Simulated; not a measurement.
**Moving the knobs of a GW run on BaIBr (Pnma)**

A base run on BaIBr (Pnma), then changed inputs.

Main program and level: unnamed code; G0W0 on PBEsol, plane waves, PAW.

## Step 1: The starting structure

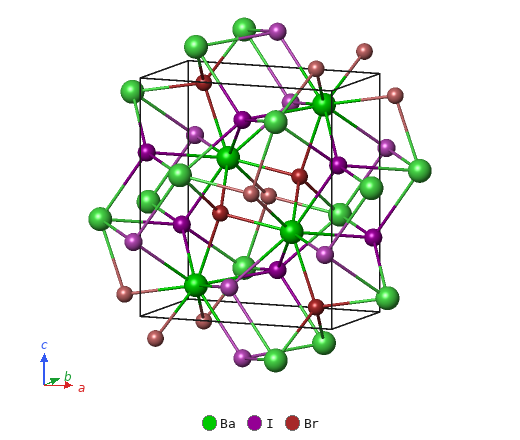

The cell as given, slightly off an axis (barium green, iodine purple, bromine red). Some periodic images of atoms are drawn too.

The cell and positions are those that the Materials Project relaxed with its own functionals (PBE, PBE+U or r2SCAN), kept fixed. Spin-orbit coupling is left out unless a step names it. The default PAW set here is soft_2. Its files were made with PBE.

## Step 2: The base run: 2×2×2 mesh, 485 empty bands, screening to 60 eV

Now the one-shot GW correction: screening in the RPA, then the self-energy of the levels asked for.

input.yaml reads:

```yaml
crystal:
  lattice:
    - [8.81446039, 0.0, 0.0]
    - [0.0, 5.12429103, 0.0]
    - [0.0, 0.0, 10.19167839]
  atoms:
    - { symbol: Ba, position: [0.72882454, 0.25, 0.37513703] }
    - { symbol: Ba, position: [0.27117546, 0.75, 0.62486297] }
    - { symbol: Ba, position: [0.77117546, 0.75, 0.87513703] }
    - { symbol: Ba, position: [0.22882454, 0.25, 0.12486297] }
    - { symbol: I, position: [0.47161056, 0.25, 0.83177655] }
    - { symbol: I, position: [0.52838944, 0.75, 0.16822345] }
    - { symbol: I, position: [0.02838944, 0.75, 0.33177655] }
    - { symbol: I, position: [0.97161056, 0.25, 0.66822345] }
    - { symbol: Br, position: [0.8564719, 0.25, 0.06668585] }
    - { symbol: Br, position: [0.1435281, 0.75, 0.93331415] }
    - { symbol: Br, position: [0.6435281, 0.75, 0.56668585] }
    - { symbol: Br, position: [0.3564719, 0.25, 0.43331415] }
kpoints:
  mp_grid: { grid: [2, 2, 2] }
hamiltonian:
  xc: pbesol
scf:
  occupations: { method: fixed }
gw:
  n_empty_bands: 485
  ecut_chi: 60
  qp_bands: [v4, c4]
  qp_kpoints: band_edges
  screening: { model: contour_deformation }
```

Run with:

```console
$ dft run input.yaml --threads 3 --pin off --max-ram 92160MiB --backend cuda --events-out ev --progress --plain --runs-dir out --devices 1 --max-vram 13GiB
```

Numbers of over 12 decimals in the logs are rounded to 6 here.

What it wrote:

```text
GPUs: using 1 of 1 available (devices: 1).
Engine: dft, x86_64-unknown-linux-gnu
Pseudopotentials: kind: paw
Pseudopotential: Ba, paw, valence charge 10, recommended cutoff 420 eV (normal), Ba.paw
Pseudopotential: I, paw, valence charge 17, recommended cutoff 420 eV (normal), I.paw
Pseudopotential: Br, paw, valence charge 7, recommended cutoff 420 eV (normal), Br.paw
Functional definition: PBEsol
  exchange = pbesol_x
  correlation = pbesol_c
device memory: the entry about to start is reckoned to put 4.9 GiB on a device that reports 56.3 GiB free (of which the cap on the GPU budget leaves the run 13.0 GiB)
GPU FFT provider: cuFFT
GPU libraries: cuBLAS 13.8.2, cuFFT 12.4.0, cuSOLVER 12.3.4
Crystal: 12 atoms, lattice volume = 460.336 Å³
Basis set: ecut = 420 eV, 8947 PW (Γ)
Bands: 82, of which v1, the nominal top of the filled ones, is band 68 counted from 1 (67 counted from 0)
Symmetry: 8 space group operations
Space group: Pnma (ITA 62), of the structure as read, at distance tolerance 7.7e-5 Å
k-points: 8
Non-local potential: Ba, projectors of the file, l = 0: 3, l = 1: 2, l = 2: 2, l = 3: 2
Non-local potential: I, projectors of the file, l = 0: 2, l = 1: 2, l = 2: 2, l = 3: 2
Non-local potential: Br, projectors of the file, l = 0: 2, l = 1: 2, l = 2: 2
PAW form: soft (Blöchl's): semilocal exchange-correlation on the pseudo side does not see the compensation charge
PAW frozen core: Ba, regenerated for the run's functional, and the local potential with it (the file was generated under x = pbe(κ = 0.804, μ = 0.219515), c = pbe(β = 0.066725))
PAW frozen core: I, regenerated for the run's functional, and the local potential with it (the file was generated under x = pbe(κ = 0.804, μ = 0.219515), c = pbe(β = 0.066725))
PAW frozen core: Br, regenerated for the run's functional, and the local potential with it (the file was generated under x = pbe(κ = 0.804, μ = 0.219515), c = pbe(β = 0.066725))
PAW one-centre angular grid: Ba, 194 points (default); XC on 64 Gauss nodes
PAW one-centre angular grid: I, 590 points (default); XC on 64 Gauss nodes
PAW one-centre angular grid: Br, 110 points (default); XC on 64 Gauss nodes
Initial density: superposition of atomic densities (neutral atoms: chi_scale 0, normalization atom), corrected by the library's trained network
Initial wavefunctions: pseudopotential atomic-orbital guess
GPU buffer pool allocated for 155520 grid points (all kernels)
GPU transforms: local potential and band sums: pruned to the plane-wave sphere, on 60×36×72
Functional: x = pbesol(κ = 0.804, μ = 0.123457), c = pbesol(β = 0.046)
SCF iter   1: F=—  HF=-64150.182920 eV  |F-HF|=—  |Δ(HF+E_count)|=         —  Δρ=2.00e-3  dr2=2.40e-2  ethr=1.77e-3  ⟨swp⟩=8.4  Hψ=2941  notcnv=0  defer=88
[...]
NSCF: frozen V_eff on 8 k-points
G₀W₀ screening: q 1/8
[... further progress lines ...]
SCF converged after 6 iterations
Free energy (F): -64150.183629 eV
Harris-Foulkes:  -64150.183629 eV  (|F-HF|=2.94e-8)
Internal energy: -64150.183629 eV  (E = F + TS)
E sigma→0 (E₀):  -64150.183629 eV
Fermi energy:    4.921245 eV
--- Per-component energies (eV) ---
  E_band       = -1806.372295
  E_kinetic    = 1960.631839
  E_local      = -10555.263843  (includes V_loc(G=0)·N_el)
  E_nonlocal   = 160.630233
  E_hartree    = 4983.343489
  E_xc         = -2223.095366
  E_vxc        = -1472.537969  (∫ρ·V_xc dr)
  E_paw        = -48321.320707  (= ΣΔE_a)
  E_vpaw       = -1866.526238  (= ΣTr[D̂ρ^β])
  E_aug_tail   = 0.000068  (compensation charges beyond the density's cutoff)
  E_ewald      = -10157.732725
  E_core_change = 2.623382  (= ΣΔE_core)
  E_smearing   = -0.000000  (= −TS)
  E_closure    = 0.000000  (closes the sum)
  Σ components = -64150.183629   (vs F -64150.183629, Δ=0.00e0)
--- Band table (eV; the first three rows and the last of 8) ---
  k-point 0: bands = [... 64 lower, 4.6041, 4.7382, 4.7930, 4.9212, 8.3444, 8.9158, 8.9483, 9.0981, ... 10 higher]
  k-point 1: bands = [... 64 lower, 4.5147, 4.5147, 4.6752, 4.6752, 8.8074, 8.8074, 9.0768, 9.0768, ... 10 higher]
  k-point 2: bands = [... 64 lower, 4.3721, 4.3721, 4.5056, 4.5056, 9.4907, 9.4907, 9.6395, 9.6395, ... 10 higher]
  k-point 7: bands = [... 64 lower, 4.5385, 4.5385, 4.5385, 4.5385, 9.8387, 9.8387, 9.8387, 9.8387, ... 10 higher]
--- G₀W₀: contour deformation, 6 samples at zero and on the imaginary axis and 1 off it, 8 q-points, 485 empty bands' worth ---
  eigenvalues of the whole cell's RPA ε∞ on this k-mesh (on a slab, of 1 + 4πα/V) = 3.8568, 3.8631, 3.9328; static W/v taken at q = 0 is 0.256037
  bands read: the sum over 553 bands ends inside a degenerate multiplet in 7 slots, whose members it reads at an even weight; the widest, k=6: bands 553 to 556 (counted from 1) at 1/4 each
  gw.qp_kpoints: band_edges: 8 of 8 stored k-points solved, in 1 pass; an edge of the gap read off the rows below is read off those points alone
    ik  band        ε_KS         Σx   Σc(E_QP)       V_xc       Z   E_QP_lin       E_QP  E_QP is
     0    65      4.6041   -17.4824     2.1517   -14.5268  0.7891     3.7914     3.8003  root
     0    66      4.7382   -18.2853     2.2690   -15.2150  0.7902     3.9283     3.9369  root
     0    67      4.7930   -18.2679     2.2163   -15.2718  0.7910     4.0051     4.0131  root
     0    68      4.9212   -18.0357     2.1380   -15.1356  0.7922     4.1516     4.1591  root
     0    69      8.3444    -5.0407    -3.4934    -9.2989  0.8222     9.1157     9.1092  root
     0    70      8.9158    -5.8904    -3.5859   -10.2925  0.8264     9.7390     9.7319  root
     0    71      8.9483    -5.5187    -3.6331   -10.0197  0.8181     9.8252     9.8161  root
     0    72      9.0981    -5.3676    -3.6637    -9.8862  0.8174     9.9621     9.9530  root
[...]
7    69      9.8387    -6.1874    -3.8213   -11.0148  0.8121    10.8582    10.8447  root
     7    70      9.8387    -6.1874    -3.8213   -11.0148  0.8121    10.8582    10.8447  root
     7    71      9.8387    -6.1874    -3.8213   -11.0148  0.8121    10.8582    10.8447  root
     7    72      9.8387    -6.1874    -3.8213   -11.0148  0.8121    10.8582    10.8447  root
```

Wall time 36 s (1 × NVIDIA H100 80GB HBM3 (shared by 6 runs) with 3 threads of AMD EPYC 7R13 (Zen 3), shared host); peak memory 2.3 GiB.

This step gave:

```yaml
bands_summed: 553
rpa_eps_infinity_on_this_mesh_eigenvalues: 3.857, 3.863, 3.933
plane_waves_in_the_screening_matrix: 513
q_points_in_the_mesh: 8
g0w0_gap_on_the_mesh: 4.950 eV
k_of_the_valence_top: 0, 0, 0
k_of_the_conduction_bottom: 0, 0, 0
starting_gap_on_the_mesh: 3.423 eV
z_at_the_valence_top: 0.7922
z_at_the_conduction_bottom: 0.8222
least_direct_g0w0_gap_on_the_computed_points: 4.950 eV
```

The gap on the mesh goes from 3.42 eV to 4.95 eV, a correction of +1.53 eV. Between the two edge states, bare exchange in place of the xc potential would open the gap by 7.16 eV, and correlation takes back 5.63 eV.

## Step 3: Variant: no symmetry

input.yaml: that of step 2 with these lines changed.

```diff
@@ -18,2 +18,3 @@
     - { symbol: Br, position: [0.3564719, 0.25, 0.43331415] }
+  symmetry: { detect: false }
 kpoints:
```

What it wrote:

```text
GPUs: using 1 of 1 available (devices: 1).
[...]
GPU FFT provider: cuFFT
GPU libraries: cuBLAS 13.8.2, cuFFT 12.4.0, cuSOLVER 12.3.4
Crystal: 12 atoms, lattice volume = 460.336 Å³
Basis set: ecut = 420 eV, 8947 PW (Γ)
Bands: 82, of which v1, the nominal top of the filled ones, is band 68 counted from 1 (67 counted from 0)
Symmetry: 1 space group operations
k-points: 8
[...]
GPU buffer pool allocated for 155520 grid points (all kernels)
[...]
SCF iter   1: F=—  HF=-64150.182921 eV  |F-HF|=—  |Δ(HF+E_count)|=         —  Δρ=2.00e-3  dr2=2.40e-2  ethr=1.77e-3  ⟨swp⟩=8.4  Hψ=2941  notcnv=0  defer=88
[...]
SCF iter   6: F=-64150.183629 eV  HF=-64150.183629 eV  |F-HF|=2.99e-8  |Δ(HF+E_count)|=   6.00e-7  Δρ=1.91e-6  dr2=2.65e-8  ethr=7.35e-11  ⟨swp⟩=18.5  Hψ=4258  notcnv=0
SCF 1 converged in 6 iterations: F = -64150.183629 eV  dr2 = 2.65e-8
[...]
NSCF: frozen V_eff on 8 k-points
[...]
WARN: eigensolver did not converge (k=4): 2 band(s) unlocked after 6 eigensolves, warm-restarted (20 sweeps on the last) at ethr=7.62e-12 eV (storage-precision floor; scheduled 1.00e-12 eV) (lowest unlocked band 556, counted from 0; max residual 4.17e-5 eV among the unlocked bands, 4.17e-5 eV over every band; other slots of this pass that fall short are told together in one closing line; warning suppressed until the next SCF loop or pass starts)
G₀W₀ screening: q 1/8
[... further progress lines ...]
SCF converged after 6 iterations
Free energy (F): -64150.183629 eV
[...]
Internal energy: -64150.183629 eV  (E = F + TS)
[...]
0    65      4.6041   -17.4824     2.1517   -14.5268  0.7891     3.7914     3.8002  root
     0    66      4.7382   -18.2853     2.2690   -15.2150  0.7902     3.9283     3.9369  root
     0    67      4.7930   -18.2679     2.2163   -15.2718  0.7910     4.0051     4.0131  root
     0    68      4.9212   -18.0357     2.1380   -15.1356  0.7922     4.1516     4.1591  root
     0    69      8.3444    -5.0407    -3.4934    -9.2989  0.8222     9.1157     9.1092  root
     0    70      8.9158    -5.8904    -3.5859   -10.2925  0.8264     9.7390     9.7319  root
     0    71      8.9483    -5.5187    -3.6331   -10.0197  0.8181     9.8252     9.8161  root
     0    72      9.0981    -5.3676    -3.6637    -9.8862  0.8174     9.9621     9.9530  root
[...]
4    65      4.4492   -17.6527     2.2516   -14.5659  0.7879     3.6042     3.6140  root *
     4    66      4.4492   -17.6527     2.2516   -14.5659  0.7879     3.6042     3.6140  root *
     4    67      4.7826   -17.7977     2.1534   -14.8604  0.7906     3.9905     3.9987  root *
     4    68      4.7826   -17.7977     2.1534   -14.8604  0.7906     3.9905     3.9987  root *
     4    69      8.8190    -5.3841    -3.5948    -9.8130  0.8189     9.6614     9.6532  root *
     4    70      8.8190    -5.3841    -3.5948    -9.8130  0.8189     9.6614     9.6532  root *
     4    71      9.2855    -5.4423    -3.6285    -9.9091  0.8163    10.1325    10.1238  root *
     4    72      9.2855    -5.4423    -3.6285    -9.9091  0.8163    10.1325    10.1238  root *
[...]
7    69      9.8387    -6.1874    -3.8213   -11.0148  0.8121    10.8582    10.8447  root
     7    70      9.8387    -6.1874    -3.8213   -11.0148  0.8121    10.8582    10.8447  root
     7    71      9.8387    -6.1874    -3.8213   -11.0148  0.8121    10.8582    10.8447  root
     7    72      9.8387    -6.1874    -3.8213   -11.0148  0.8121    10.8582    10.8447  root
[key lines of the parts left out:]
Fermi energy:    4.921242 eV
```

The job ended after 35 s (1 × NVIDIA H100 80GB HBM3 (shared by 6 runs) with 3 threads; peak memory 2.3 GiB; 57 s of CPU time).

The G0W0 gap on the mesh is 4.950 eV.

Against the base:

```csv
setting,base,variant
symmetry detection,-,false
```

```csv
quantity,variant,base
starting gap on the mesh,3.423,3.423
G0W0 gap on the mesh,4.950,4.950
least direct G0W0 gap on the computed points,4.950,4.950
Z at the valence top,0.792,0.792
Z at the conduction bottom,0.822,0.822
```

## Step 4: What came out

```
base        : 4.95 eV, 36 s
no symmetry : 4.95 eV, 35 s
```

**Reading.** No symmetry: the gap moves by +0.00 eV. Symmetry itself changes the cost, not the physics. All runs here use a coarse mesh and modest cutoffs; they test settings and are not final values. The 2×2×2 mesh is coarse for this cell (its supercell is 10 Å along the shortest edge). The RPA ε∞ on it, from the PBEsol start, is 3.86 and 3.93; such meshes misread the long-range screening, most where the gap is narrow. The many-body steps are scalar-relativistic: spin-orbit coupling is not in them.

[Paths, hosts, dates, memory and timing lines, banners, echoed tables and standing remarks are left out of the program output.]

[Logs are printed without paths, hosts, clocks, repeated set-up lines and the standing remarks that a program may print on its own settings, such as how far it seeks lower states.]

[Runs of the session that timed out or met a known fault of the program may be left out.]

[Cells called generated may have been cut or substituted from an entry of the Crystallography Open Database or the Materials Project.]

[Hosts, paths, dates, database ids (printed as entryN), source tags and the programs' standing remarks are cut or masked in the printed files.]
